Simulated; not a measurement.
# A series of single points on SiC

System: SiC (C222₁, 4 atoms in the cell).
Method: DFT LDA, scalar-relativistic, plane waves, PAW, PAW set soft_1, no spin polarisation.

The 7 runs differ only in the geometry, by a strain of the cell at fixed fractional positions. Against run 4, the strain is εzz = η. The structure derives from an entry of the Crystallography Open Database.

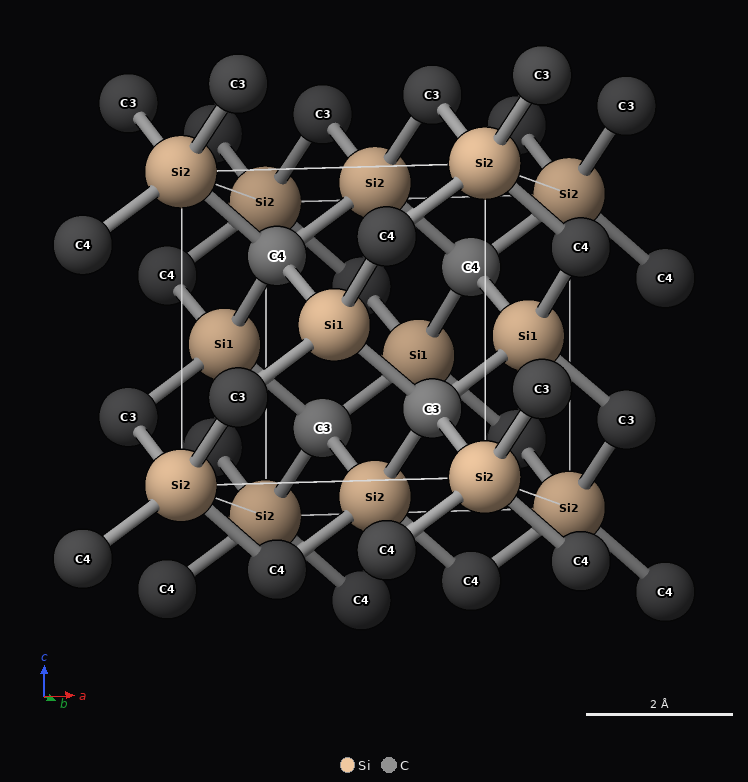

Figure 1. The structure of run 4 (ball-and-stick view of the cell 2 times as large as that of the calculation, set on its symmetry axes, seen at an oblique angle; neighbours outside the cell are drawn fainter; atoms are numbered from 1 in the order of the input).

### Input of run 4
```yaml
crystal:
  lattice:
    - [0.0, -2.1644105396, -2.1644105396]
    - [0.0, 2.1644105396, -2.1644105396]
    - [4.3288210792, 0.0, 0.0]
  atoms:
    - { symbol: Si, position: [0.508316352, 0.508316352, 0.5] }
    - { symbol: Si, position: [-0.008316352, -0.008316352, 0.0] }
    - { symbol: C, position: [0.0056300972, 0.4943699028, 0.25] }
    - { symbol: C, position: [0.4943699028, 0.0056300972, 0.75] }
basis:
  ecutwfc: 520.0
kpoints:
  mp_grid: { grid: [10, 10, 6] }
hamiltonian:
  xc: lda
  pseudopotentials: { kind: paw, paw: { folder: soft_1 } }
scf:
  occupations: { method: gaussian, width: 0.05 }
output:
  forces: true
  stress: true
  eigenvalues: true
```

Command:
```bash
dft run input.yaml --threads 1 --pin off --max-ram 2048MiB --backend cpu --events-out ev --progress --plain --runs-dir out
```

Lattice vectors (Å) and fractional positions of run 4:
```
   0.000000   -2.164411   -2.164411
   0.000000    2.164411   -2.164411
   4.328821    0.000000    0.000000
Si  0.508316  0.508316  0.500000
Si -0.008316 -0.008316  0.000000
C   0.005630  0.494370  0.250000
C   0.494370  0.005630  0.750000
```

Run 5 differs from it as follows:
```diff
-    - [0.0, -2.1644105396, -2.1644105396]
-    - [0.0, 2.1644105396, -2.1644105396]
+    - [0.0, -2.1644105396, -2.2148413052]
+    - [0.0, 2.1644105396, -2.2148413052]
```

### Results, with one run withheld

| run | strain parameter η (%) | free energy per atom, from the lowest run given (meV) | pressure (GPa) | gap on the mesh (eV) |
| --- | --- | --- | --- | --- |
| 1 | −7.0000 | 63.45 | 18.60 | 0.48 |
| 2 | −4.6700 | 27.97 | 11.82 | 0.75 |
| 3 | −2.3300 | 6.84 | 5.61 | 1.02 |
| 4 | 0.0000 | 0.00 | −0.01 | 1.29 |
| 5 | 2.3300 | ? | ? | ? |
| 6 | 4.6700 | 27.56 | −9.73 | 1.09 |
| 7 | 7.0000 | 61.08 | −13.87 | 0.99 |

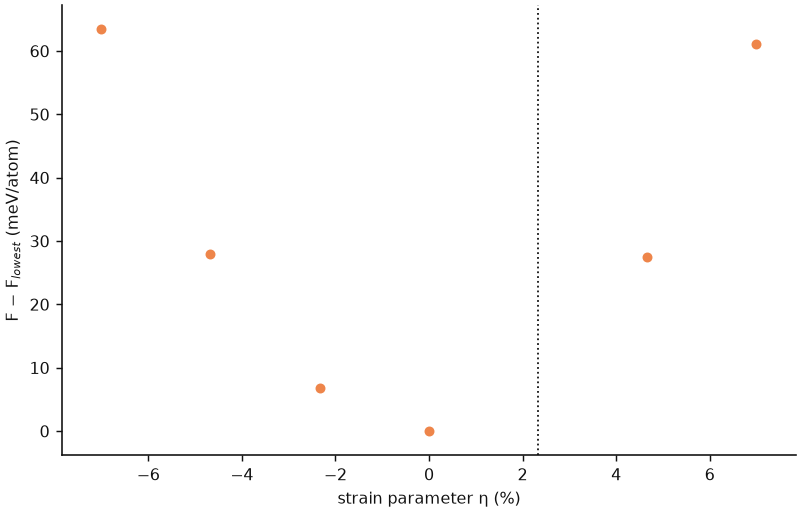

Figure 2. Free energy per atom of the runs given; the dotted line marks run 5.

Estimate the energy of run 5 from the others.

A cubic polynomial in the coordinate, fitted to the 6 runs given, misses them by at most 0.03 meV per atom. With x = η + 0.3883, it reads F = 0.19664 − 0.93072 x + 1.2758 x² − 0.0046406 x³ (meV per atom). At run 5 it gives 7.00 meV per atom, and the run itself gives 6.99. The fit has its minimum at η = −0.0228 %. The gap on the mesh lies between 0.48 eV (run 1) and 1.29 eV (run 4); run 5 has 1.19 eV. These are gaps of this functional on this mesh, which can miss the band edges; they aren't the measured gap.

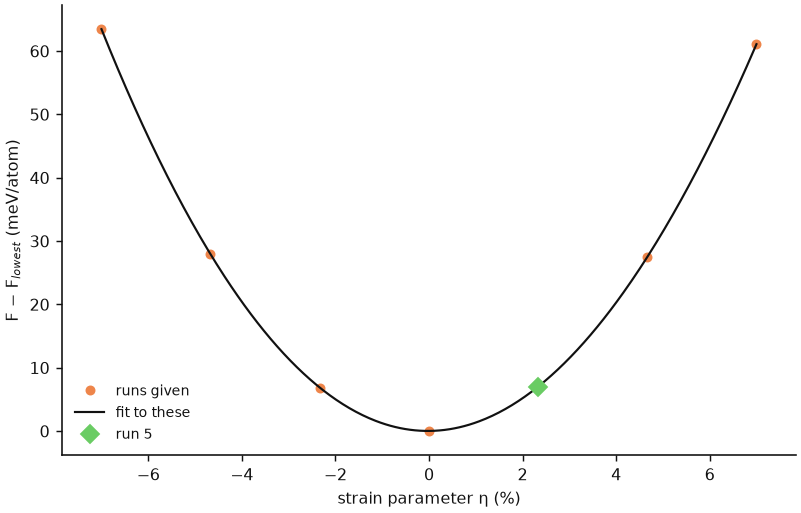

Figure 3. The fit and the withheld run.

### Output, shortened to warnings, some set-up lines, iterations and results (run 5)
```
Warning: [file] the record states the generating functional pbe (its physics header spells it `PBE`), which answers neither for hamiltonian.xc's functional nor for the lda family's — results may be inconsistent (PPs are generated against a specific XC)
Warning: [file] the record states the generating functional pbe (its physics header spells it `PBE`), which answers neither for hamiltonian.xc's functional nor for the lda family's — results may be inconsistent (PPs are generated against a specific XC)
Basis set: ecut = 520 eV, 1085 PW (Γ)
Symmetry: 4 space group operations
k-points: 124 of 600 (time reversal used)
Initial density: superposition of atomic densities (chi_scale 0.1, normalization cell, long waves kept (reshape's long-wave potential 0.00 eV rms))
[...]
SCF iter   1: F=—  HF=-1707.415707 eV  |F-HF|=—  |Δ(HF+E_count)|=         —  Δρ=1.36e-1  dr2=9.46e0  ethr=3.10e-3  ⟨swp⟩=6.1  Hψ=10572  notcnv=0
SCF iter   2: F=—  HF=-1704.588913 eV  |F-HF|=—  |Δ(HF+E_count)|=    2.83e0  Δρ=5.04e-2  dr2=7.02e-1  ethr=3.10e-3  ⟨swp⟩=4.4  Hψ=4964  notcnv=0
SCF iter   3: F=—  HF=-1704.382927 eV  |F-HF|=—  |Δ(HF+E_count)|=   2.06e-1  Δρ=1.87e-2  dr2=7.58e-2  ethr=3.10e-3  ⟨swp⟩=2.6  Hψ=3448  notcnv=0
SCF iter   4: F=—  HF=-1704.366071 eV  |F-HF|=—  |Δ(HF+E_count)|=   1.69e-2  Δρ=1.41e-3  dr2=5.00e-4  ethr=4.74e-4  ⟨swp⟩=2.0  Hψ=2020  notcnv=0
SCF iter   5: F=—  HF=-1704.366254 eV  |F-HF|=—  |Δ(HF+E_count)|=   1.83e-4  Δρ=2.26e-4  dr2=1.02e-5  ethr=3.12e-6  ⟨swp⟩=2.2  Hψ=2477  notcnv=0
SCF iter   6: F=—  HF=-1704.366255 eV  |F-HF|=—  |Δ(HF+E_count)|=   1.05e-6  Δρ=4.47e-5  dr2=7.02e-7  ethr=6.36e-8  ⟨swp⟩=2.2  Hψ=2304  notcnv=0
SCF iter   7: F=-1704.366255 eV  HF=-1704.366255 eV  |F-HF|=1.35e-8  |Δ(HF+E_count)|=   5.34e-8  Δρ=1.01e-5  dr2=3.03e-8  ethr=6.25e-10  ⟨swp⟩=6.3  Hψ=8785  notcnv=0
SCF 1 converged in 7 iterations: F = -1704.366255 eV  dr2 = 3.03e-8
SCF converged after 7 iterations
Free energy (F): -1704.366255 eV
Harris-Foulkes:  -1704.366255 eV  (|F-HF|=1.35e-8)
Internal energy: -1704.366255 eV  (E = F + TS)
E sigma→0 (E₀):  -1704.366255 eV
Fermi energy:    9.862919 eV
--- Per-component energies (eV) ---
  E_band       = 53.662108
  E_kinetic    = 266.051941
  E_local      = -194.287759  (includes V_loc(G=0)·N_el)
  E_nonlocal   = 94.339469
  E_hartree    = 63.016712
  E_xc         = -209.543047
  E_vxc        = -217.137756  (∫ρ·V_xc dr)
  E_paw        = -1155.095156  (= ΣΔE_a)
  E_vpaw       = -21.335515  (= ΣTr[D̂ρ^β])
  E_aug_tail   = 0.000021  (compensation charges beyond the density's cutoff)
  E_ewald      = -569.142763
  E_core_change = 0.294327  (= ΣΔE_core)
  E_smearing   = -0.000000  (= −TS)
  E_closure    = -0.000000  (closes the sum)
  Σ components = -1704.366255   (vs F -1704.366255, Δ=0.00e0)
--- Forces (eV/Å), atoms counted from 1 ---
  atom   1  Si     0.00000000     0.00000000     0.49651418
  atom   2  Si     0.00000000     0.00000000    -0.49651418
  atom   3  C     -0.00000000     0.15014774    -0.00000000
  atom   4  C     -0.00000000    -0.15014774    -0.00000000
  max |Σ_I F_I| component: 1.67e-16 eV/Å
--- Stress (GPa, compression-positive) ---
       -2.932956      -0.000000       0.000000
       -0.000000      -3.039450      -0.000000
        0.000000      -0.000000      -9.353548
  P = ⅓ Tr σ = -5.1087 GPa (-51.087 kbar)
```

The program warns: the PAW datasets were made with another functional.

Timing: 7 timed runs behind this (LDA single point; inputs of 4 atoms) needed 2.6 to 2.9 s of wall time each (median 2.6 s), on one thread of AMD EPYC 9R45 (Zen 5). The hosts were shared with other jobs. The program was a development build.
